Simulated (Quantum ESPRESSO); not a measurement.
# CrCuO2: non-collinear starts

Wanted: energies and final angles of several spin textures of CrCuO2

Calculated with Quantum ESPRESSO 7.5; LDA; plane waves with GBRV 1.5 LDA potentials, no spin-orbit coupling.

## 1. Set-up

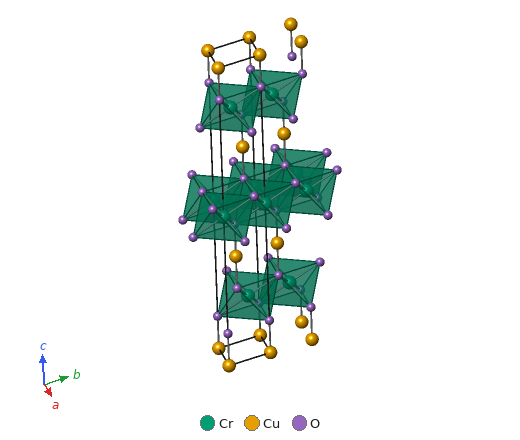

The starting structure, seen slightly off an axis (chromium teal, copper orange, oxygen purple). 1×2×1 cells are drawn. This picture shows the conventional cell, with its axes. Some periodic images of atoms are drawn too.

Structure file:

```cif
data_structure
_symmetry_space_group_name_H-M 'R-3m:H'
_symmetry_Int_Tables_number 166
_cell_length_a 2.9734
_cell_length_b 2.9734
_cell_length_c 17.1000
_cell_angle_alpha 90.000
_cell_angle_beta 90.000
_cell_angle_gamma 120.000
_cell_volume 130.93
loop_
_atom_site_label
_atom_site_type_symbol
_atom_site_symmetry_multiplicity
_atom_site_Wyckoff_symbol
_atom_site_fract_x
_atom_site_fract_y
_atom_site_fract_z
_atom_site_occupancy
Cr1 Cr 3 b 0.66667 0.33333 0.83333 1
Cu1 Cu 3 a 0.00000 0.00000 0.00000 1
O1 O 6 c 0.33333 0.66667 0.77459 1
```

The cell comes from the Crystallography Open Database.

## 2. Start 1: collinear parallel

Contents of pw.in:

```
&CONTROL
  calculation = 'scf'
  prefix = 'pwscf'
  outdir = './tmp'
  pseudo_dir = './pseudo'
  disk_io = 'nowf'
/
&SYSTEM
  ibrav = 0
  celldm(1) = 8
  nat = 4
  ntyp = 3
  ecutwfc = 34
  ecutrho = 238
  nbnd = 62
  occupations = 'smearing'
  smearing = 'fd'
  degauss = 0.00734986
  noncolin = .true.
  starting_magnetization(1) = 0.2143
  angle1(1) = 0
  angle2(1) = 0
  starting_magnetization(2) = 0.0526
  angle1(2) = 0
  angle2(2) = 0
  starting_magnetization(3) = 0
/
&ELECTRONS
  conv_thr = 8d-09
  electron_maxstep = 150
  mixing_beta = 0.3
/
ATOMIC_SPECIES
Cr     51.9961 cr_lda_v1.5.uspp.F.UPF
Cu     63.5460 cu_lda_v1.2.uspp.F.UPF
O      15.9990 o_lda_v1.2.uspp.F.UPF
CELL_PARAMETERS alat
   0.3511819786851    0.2027550099274    1.3464298637959
  -0.3511819786851    0.2027550099274    1.3464298637959
   0.0000000000000   -0.4055100198548    1.3464298637959
ATOMIC_POSITIONS crystal
Cr      0.5000000000    0.5000000000    0.5000000000
Cu      0.0000000000    0.0000000000    0.0000000000
O       0.1079200000    0.1079200000    0.1079200000
O       0.8920800000    0.8920800000    0.8920800000
K_POINTS automatic
5 5 5 0 0 0
```

Command:

```bash
$ OMP_NUM_THREADS=1 mpirun -n 4 pw.x -nk 4 -in pw.in > pw.out
```

Output:

```text
Program PWSCF v.7.5 starts

     Message from routine setup:
     using ibrav=0 with symmetry is DISCOURAGED, use correct ibrav instead

     K-points division:     npool     =       4
     Subspace diagonalization in iterative solution of the eigenvalue problem:

     bravais-lattice index     =            0
     lattice parameter (alat)  =       8.0000  a.u.
     unit-cell volume          =     294.5159 (a.u.)^3
     number of atoms/cell      =            4
     number of atomic types    =            3
     number of electrons       =        45.00
     number of Kohn-Sham states=           62
     kinetic-energy cutoff     =      34.0000  Ry
     charge density cutoff     =     238.0000  Ry
     scf convergence threshold =      8.0E-09
     mixing beta               =       0.3000
     number of iterations used =            8  plain     mixing
     Exchange-correlation= SLA  PZ   NOGX NOGC
                           (   1   1   0   0   0   0   0)
     Noncollinear calculation without spin-orbit

     celldm(1)=   8.000000  celldm(2)=   0.000000  celldm(3)=   0.000000
     celldm(4)=   0.000000  celldm(5)=   0.000000  celldm(6)=   0.000000

     crystal axes: (cart. coord. in units of alat)
               a(1) = (   0.351182   0.202755   1.346430 )
               a(2) = (  -0.351182   0.202755   1.346430 )
               a(3) = (   0.000000  -0.405510   1.346430 )

     reciprocal axes: (cart. coord. in units 2 pi/alat)
               b(1) = (  1.423763  0.822010  0.247568 )
               b(2) = ( -1.423763  0.822010  0.247568 )
               b(3) = (  0.000000 -1.644020  0.247568 )

     PseudoPot. # 1 for Cr read from file:
     cr_lda_v1.5.uspp.F.UPF
     Pseudo is Ultrasoft + core correction, Zval = 14.0

     PseudoPot. # 2 for Cu read from file:
     cu_lda_v1.2.uspp.F.UPF
     Pseudo is Ultrasoft + core correction, Zval = 19.0

     PseudoPot. # 3 for O  read from file:
     o_lda_v1.2.uspp.F.UPF
     Pseudo is Ultrasoft + core correction, Zval =  6.0

     atomic species   valence    mass     pseudopotential
     Cr               14.00    51.99610     Cr( 1.00)
     Cu               19.00    63.54600     Cu( 1.00)
     O                 6.00    15.99900     O ( 1.00)

     12 Sym. Ops., with inversion, found

   Cartesian axes

     site n.     atom                  positions (alat units)
         1        Cr     tau(   1) = (   0.0000000   0.0000000   2.0196448  )
         2        Cu     tau(   2) = (   0.0000000   0.0000000   0.0000000  )
         3        O      tau(   3) = (   0.0000000  -0.0000000   0.4359201  )
         4        O      tau(   4) = (   0.0000000   0.0000000   3.6033695  )

     number of k points=    19  Fermi-Dirac smearing, width (Ry)=  0.0073
                       cart. coord. in units 2pi/alat
        k(    1) = (   0.0000000   0.0000000   0.0000000), wk =   0.0080000
        k(    2) = (   0.0000000  -0.3288040   0.0495137), wk =   0.0480000
        k(    3) = (   0.0000000  -0.6576081   0.0990273), wk =   0.0480000
        k(    4) = (  -0.2847527  -0.1644020   0.0990273), wk =   0.0480000
        k(    5) = (  -0.2847527  -0.4932061   0.1485410), wk =   0.0960000
        [... 14 further k-points ...]

     Dense  grid:    18263 G-vectors     FFT dimensions: (  60,  60,  60)

     Smooth grid:     7881 G-vectors     FFT dimensions: (  45,  45,  45)

     Check: negative core charge=   -0.000010
     Generating pointlists ...
     new r_m :   0.1938 (alat units)  1.5505 (a.u.) for type    1
     new r_m :   0.1798 (alat units)  1.4385 (a.u.) for type    2
     new r_m :   0.1798 (alat units)  1.4385 (a.u.) for type    3

     Initial potential from superposition of free atoms

     starting charge      43.0000, renormalised to      45.0000

     negative rho (up, down):  6.172E-04 0.000E+00

 ==============================================================================
     atom number    1 relative position :    0.0000   0.0000   2.0196
     charge :    11.249493  (integrated on a sphere of radius 0.194)
     magnetization :          0.000000    0.000000    2.382457
     magnetization/charge:    0.000000    0.000000    0.211784
     polar coord.: r, theta, phi [deg] :     2.382457    0.000000  360.000000

 ==============================================================================

 ==============================================================================
     atom number    2 relative position :    0.0000   0.0000   0.0000
     charge :    16.340840  (integrated on a sphere of radius 0.180)
     magnetization :          0.000000    0.000000    0.857251
     magnetization/charge:    0.000000    0.000000    0.052461
     polar coord.: r, theta, phi [deg] :     0.857251    0.000000  360.000000

 ==============================================================================

 ==============================================================================
     atom number    3 relative position :    0.0000  -0.0000   0.4359
     charge :     5.007684  (integrated on a sphere of radius 0.180)
     magnetization :          0.000000    0.000000    0.035068
     magnetization/charge:    0.000000    0.000000    0.007003
     polar coord.: r, theta, phi [deg] :     0.035068    0.000000  360.000000

 ==============================================================================

 ==============================================================================
     atom number    4 relative position :    0.0000   0.0000   3.6034
     charge :     5.007684  (integrated on a sphere of radius 0.180)
     magnetization :          0.000000    0.000000    0.035068
     magnetization/charge:    0.000000    0.000000    0.007003
     polar coord.: r, theta, phi [deg] :     0.035068    0.000000  360.000000

 ==============================================================================
     Starting wfcs are   62 randomized atomic wfcs

     Self-consistent Calculation

     iteration #  1     ecut=    34.00 Ry     beta= 0.30
     Davidson diagonalization with overlap
     ethr =  1.00E-02,  avg # of iterations =  5.2

     negative rho (up, down):  6.737E-04 0.000E+00

     total energy              =    -640.78690288 Ry
     estimated scf accuracy    <       7.95734502 Ry

     total magnetization       =    -0.00    -0.00     2.92 Bohr mag/cell
     absolute magnetization    =     3.06 Bohr mag/cell

     iteration #  2     ecut=    34.00 Ry     beta= 0.30
     Davidson diagonalization with overlap
     ethr =  1.00E-02,  avg # of iterations =  3.0

     negative rho (up, down):  1.139E-03 0.000E+00

     total energy              =    -642.76577307 Ry
     estimated scf accuracy    <      10.45759301 Ry

     total magnetization       =    -0.00    -0.00     0.96 Bohr mag/cell
     absolute magnetization    =     1.18 Bohr mag/cell

     [... further iterations left out ...]

     iteration # 13     ecut=    34.00 Ry     beta= 0.30
     Davidson diagonalization with overlap
     ethr =  1.05E-08,  avg # of iterations =  2.0

     negative rho (up, down):  2.857E-04 0.000E+00

     total energy              =    -643.70306311 Ry
     estimated scf accuracy    <       0.00000005 Ry

     total magnetization       =    -0.00    -0.00     3.00 Bohr mag/cell
     absolute magnetization    =     3.05 Bohr mag/cell

     iteration # 14     ecut=    34.00 Ry     beta= 0.30
     Davidson diagonalization with overlap
     ethr =  1.19E-10,  avg # of iterations =  2.1

     negative rho (up, down):  2.855E-04 0.000E+00

 ==============================================================================
     atom number    1 relative position :    0.0000   0.0000   2.0196
     charge :    10.947943  (integrated on a sphere of radius 0.194)
     magnetization :         -0.000000    0.000000    2.392188
     magnetization/charge:   -0.000000    0.000000    0.218506
     polar coord.: r, theta, phi [deg] :     2.392188    0.000000  360.000000

 ==============================================================================

 ==============================================================================
     atom number    2 relative position :    0.0000   0.0000   0.0000
     charge :    16.201851  (integrated on a sphere of radius 0.180)
     magnetization :         -0.000000   -0.000000    0.012530
     magnetization/charge:   -0.000000   -0.000000    0.000773
     polar coord.: r, theta, phi [deg] :     0.012530    0.000000  360.000000

 ==============================================================================

 ==============================================================================
     atom number    3 relative position :    0.0000  -0.0000   0.4359
     charge :     5.117230  (integrated on a sphere of radius 0.180)
     magnetization :         -0.000000   -0.000000    0.004040
     magnetization/charge:   -0.000000   -0.000000    0.000789
     polar coord.: r, theta, phi [deg] :     0.004040    0.000000  360.000000

 ==============================================================================

 ==============================================================================
     atom number    4 relative position :    0.0000   0.0000   3.6034
     charge :     5.117230  (integrated on a sphere of radius 0.180)
     magnetization :         -0.000000   -0.000000    0.004040
     magnetization/charge:   -0.000000   -0.000000    0.000789
     polar coord.: r, theta, phi [deg] :     0.004040    0.000000  360.000000

 ==============================================================================

     End of self-consistent calculation

     [... lines left out ...]
     the Fermi energy is    11.8827 ev

!    total energy              =    -643.70306317 Ry
     estimated scf accuracy    <          6.6E-09 Ry
     smearing contrib. (-TS)   =      -0.00023428 Ry
     internal energy E=F+TS    =    -643.70282889 Ry

     The total energy is F=E-TS. E is the sum of the following terms:
     one-electron contribution =    -416.75505120 Ry
     hartree contribution      =     230.48454247 Ry
     xc contribution           =     -74.84170652 Ry
     ewald contribution        =    -382.59061364 Ry

     total magnetization       =    -0.00    -0.00     3.00 Bohr mag/cell
     absolute magnetization    =     3.05 Bohr mag/cell

     convergence has been achieved in  14 iterations

=------------------------------------------------------------------------------=
   JOB DONE.
=------------------------------------------------------------------------------=
```

The job ended after 55 s (4 MPI ranks of Arm Neoverse V1, shared host; peak memory 0.49 GiB; 3.6 min of CPU time).

Spin moment in the atom's sphere by atom:

| atom | x (μB) | y (μB) | z (μB) | size |
| --- | --- | --- | --- | --- |
| Cr1 | 0.00 | 0.00 | 2.39 | 2.39 |
| Cu2 | 0.00 | 0.00 | 0.01 | 0.01 |
| O3 | 0.00 | 0.00 | 0.00 | 0.00 |
| O4 | 0.00 | 0.00 | 0.00 | 0.00 |

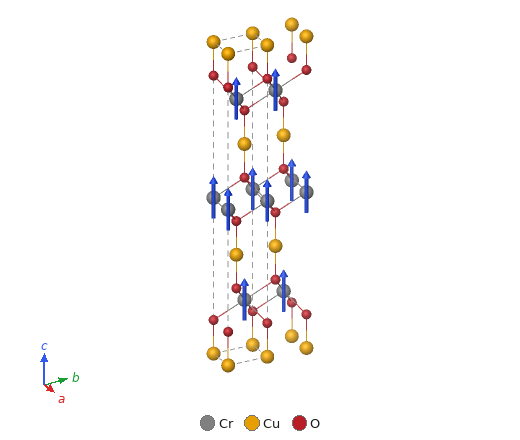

Spin moment in the atom's sphere as arrows, the longest 2.39 μB. 1×2×1 conventional cells are drawn. Some periodic images of atoms are drawn too.

This step gave:

```yaml
smearing_term_ts: 0.003188 eV
magnetization: 0, 0, 2.995 μB
absolute_magnetization: 3.053 μB
final_state: ferromagnetic
```

## 3. Start 2: random 1

Edit pw.in of step 2 so:

```diff
@@ -19,9 +19,10 @@
   noncolin = .true.
-  starting_magnetization(1) = 0.2143
-  angle1(1) = 0
-  angle2(1) = 0
+  starting_magnetization(1) = 0.2144
+  angle1(1) = 124.8
+  angle2(1) = -48.256
   starting_magnetization(2) = 0.0526
-  angle1(2) = 0
-  angle2(2) = 0
+  angle1(2) = 84.894
+  angle2(2) = 133.373
   starting_magnetization(3) = 0
+  nosym = .true.
 /
```

Output:

```text
     [... lines left out ...]
Program PWSCF v.7.5 starts
     [... lines left out ...]
     number of atoms/cell      =            4
     [... lines left out ...]
     number of electrons       =        45.00
     number of Kohn-Sham states=           62
     kinetic-energy cutoff     =      34.0000  Ry
     charge density cutoff     =     238.0000  Ry
     scf convergence threshold =      8.0E-09
     [... lines left out ...]
     Noncollinear calculation without spin-orbit
     [... lines left out ...]
     No symmetry found
     [... lines left out ...]
     number of k points=   125  Fermi-Dirac smearing, width (Ry)=  0.0073
     [... lines left out ...]
     iteration # 16     ecut=    34.00 Ry     beta= 0.30
     [... lines left out ...]
     atom number    1 relative position :    0.0000   0.0000   2.0196
     [... lines left out ...]
     magnetization :          1.306492   -1.464374   -1.367921
     [... lines left out ...]
     atom number    2 relative position :    0.0000   0.0000   0.0000
     [... lines left out ...]
     magnetization :          0.006836   -0.007662   -0.007159
     [... lines left out ...]
     atom number    3 relative position :    0.0000  -0.0000   0.4359
     [... lines left out ...]
     magnetization :          0.002192   -0.002457   -0.002298
     [... lines left out ...]
     atom number    4 relative position :    0.0000   0.0000   3.6034
     [... lines left out ...]
     magnetization :          0.002192   -0.002457   -0.002298
     [... lines left out ...]
     the Fermi energy is    11.8828 ev
!    total energy              =    -643.70306318 Ry
     estimated scf accuracy    <          3.8E-10 Ry
     smearing contrib. (-TS)   =      -0.00023441 Ry
     [... lines left out ...]
     total magnetization       =     1.64    -1.83    -1.71 Bohr mag/cell
     absolute magnetization    =     3.05 Bohr mag/cell
     convergence has been achieved in  16 iterations
```

Elapsed: 6.3 min, on 4 MPI ranks; peak memory 0.69 GiB; 25 min of CPU time.

Spin moment in the atom's sphere by atom:

| atom | x (μB) | y (μB) | z (μB) | size |
| --- | --- | --- | --- | --- |
| Cr1 | 1.31 | -1.46 | -1.37 | 2.39 |
| Cu2 | 0.01 | -0.01 | -0.01 | 0.01 |
| O3 | 0.00 | 0.00 | 0.00 | 0.00 |
| O4 | 0.00 | 0.00 | 0.00 | 0.00 |

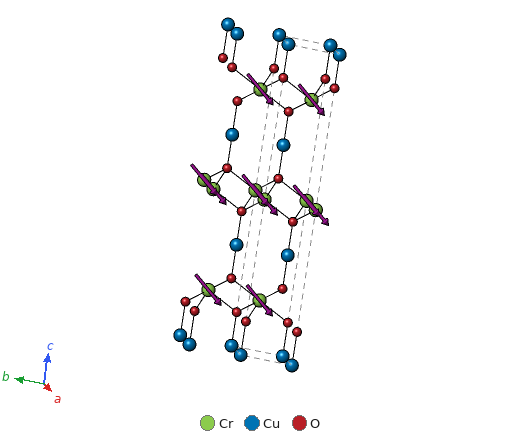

Spin moment in the atom's sphere as arrows, the longest 2.39 μB. 1×2×1 conventional cells are drawn. Some periodic images of atoms are drawn too.

Numbers from this step:

```yaml
smearing_term_ts: 0.003189 eV
magnetization: 1.636, -1.833, -1.713 μB
absolute_magnetization: 3.053 μB
final_state: ferromagnetic
```

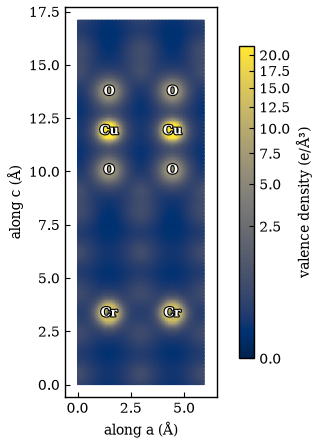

Valence density in the ac plane of the conventional cell at fractional y = 0.000, with atoms of Cr and Cu and O within 0.2 Å of it. It is the smooth field of the valence electrons, not physical close to the nuclei. The map starts off the cell's origin, so that atoms lie inside it. The colour scale is stretched toward low values.

## 4. Start 3: collinear alternating

Edit pw.in of step 3 so:

```diff
@@ -19,10 +19,9 @@
   noncolin = .true.
-  starting_magnetization(1) = 0.2144
-  angle1(1) = 124.8
-  angle2(1) = -48.256
+  starting_magnetization(1) = 0.2143
+  angle1(1) = 0
+  angle2(1) = 0
   starting_magnetization(2) = 0.0526
-  angle1(2) = 84.894
-  angle2(2) = 133.373
+  angle1(2) = 180
+  angle2(2) = 0
   starting_magnetization(3) = 0
-  nosym = .true.
 /
```

Output:

```text
     [... lines left out ...]
Program PWSCF v.7.5 starts
     [... lines left out ...]
     number of atoms/cell      =            4
     [... lines left out ...]
     number of electrons       =        45.00
     number of Kohn-Sham states=           62
     kinetic-energy cutoff     =      34.0000  Ry
     charge density cutoff     =     238.0000  Ry
     scf convergence threshold =      8.0E-09
     [... lines left out ...]
     Noncollinear calculation without spin-orbit
     [... lines left out ...]
     12 Sym. Ops., with inversion, found
     [... lines left out ...]
     number of k points=    19  Fermi-Dirac smearing, width (Ry)=  0.0073
     [... lines left out ...]
     iteration # 14     ecut=    34.00 Ry     beta= 0.30
     [... lines left out ...]
     atom number    1 relative position :    0.0000   0.0000   2.0196
     [... lines left out ...]
     magnetization :         -0.000000   -0.000000    2.392201
     [... lines left out ...]
     atom number    2 relative position :    0.0000   0.0000   0.0000
     [... lines left out ...]
     magnetization :         -0.000000    0.000000    0.012524
     [... lines left out ...]
     atom number    3 relative position :    0.0000  -0.0000   0.4359
     [... lines left out ...]
     magnetization :         -0.000000    0.000000    0.004007
     [... lines left out ...]
     atom number    4 relative position :    0.0000   0.0000   3.6034
     [... lines left out ...]
     magnetization :         -0.000000    0.000000    0.004007
     [... lines left out ...]
     the Fermi energy is    11.8827 ev
!    total energy              =    -643.70306317 Ry
     estimated scf accuracy    <          6.9E-09 Ry
     smearing contrib. (-TS)   =      -0.00023430 Ry
     [... lines left out ...]
     total magnetization       =    -0.00     0.00     3.00 Bohr mag/cell
     absolute magnetization    =     3.05 Bohr mag/cell
     convergence has been achieved in  14 iterations
```

Run time: 56 s. Hardware: 4 MPI ranks; peak memory 0.5 GiB.

Spin moment in the atom's sphere by atom:

| atom | x (μB) | y (μB) | z (μB) | size |
| --- | --- | --- | --- | --- |
| Cr1 | 0.00 | 0.00 | 2.39 | 2.39 |
| Cu2 | 0.00 | 0.00 | 0.01 | 0.01 |
| O3 | 0.00 | 0.00 | 0.00 | 0.00 |
| O4 | 0.00 | 0.00 | 0.00 | 0.00 |

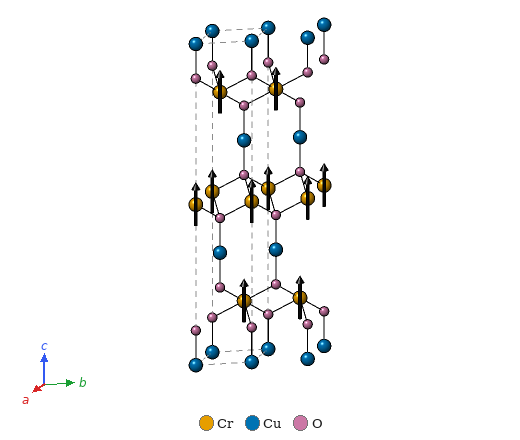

Spin moment in the atom's sphere as arrows, the longest 2.39 μB. 1×2×1 conventional cells are drawn. Some periodic images of atoms are drawn too.

Read from the output:

```yaml
smearing_term_ts: 0.003188 eV
magnetization: 0, 0, 2.995 μB
absolute_magnetization: 3.053 μB
final_state: ferromagnetic
```

(Part 1 of 2 ends here.)

[Logs and program files are shortened in this print: banners, set-up blocks, solver, clock and traceback lines can be left out without a mark of their own.]

[Logs are printed without paths, hosts, clocks, repeated set-up lines and the standing remarks that a program may print on its own settings, such as how far it seeks lower states.]

[Hosts, paths, dates, database ids (printed as entryN), source tags and the programs' standing remarks are cut or masked in the printed files.]

[Where a cell is said to come from a database of computed structures, the database is the Materials Project.]
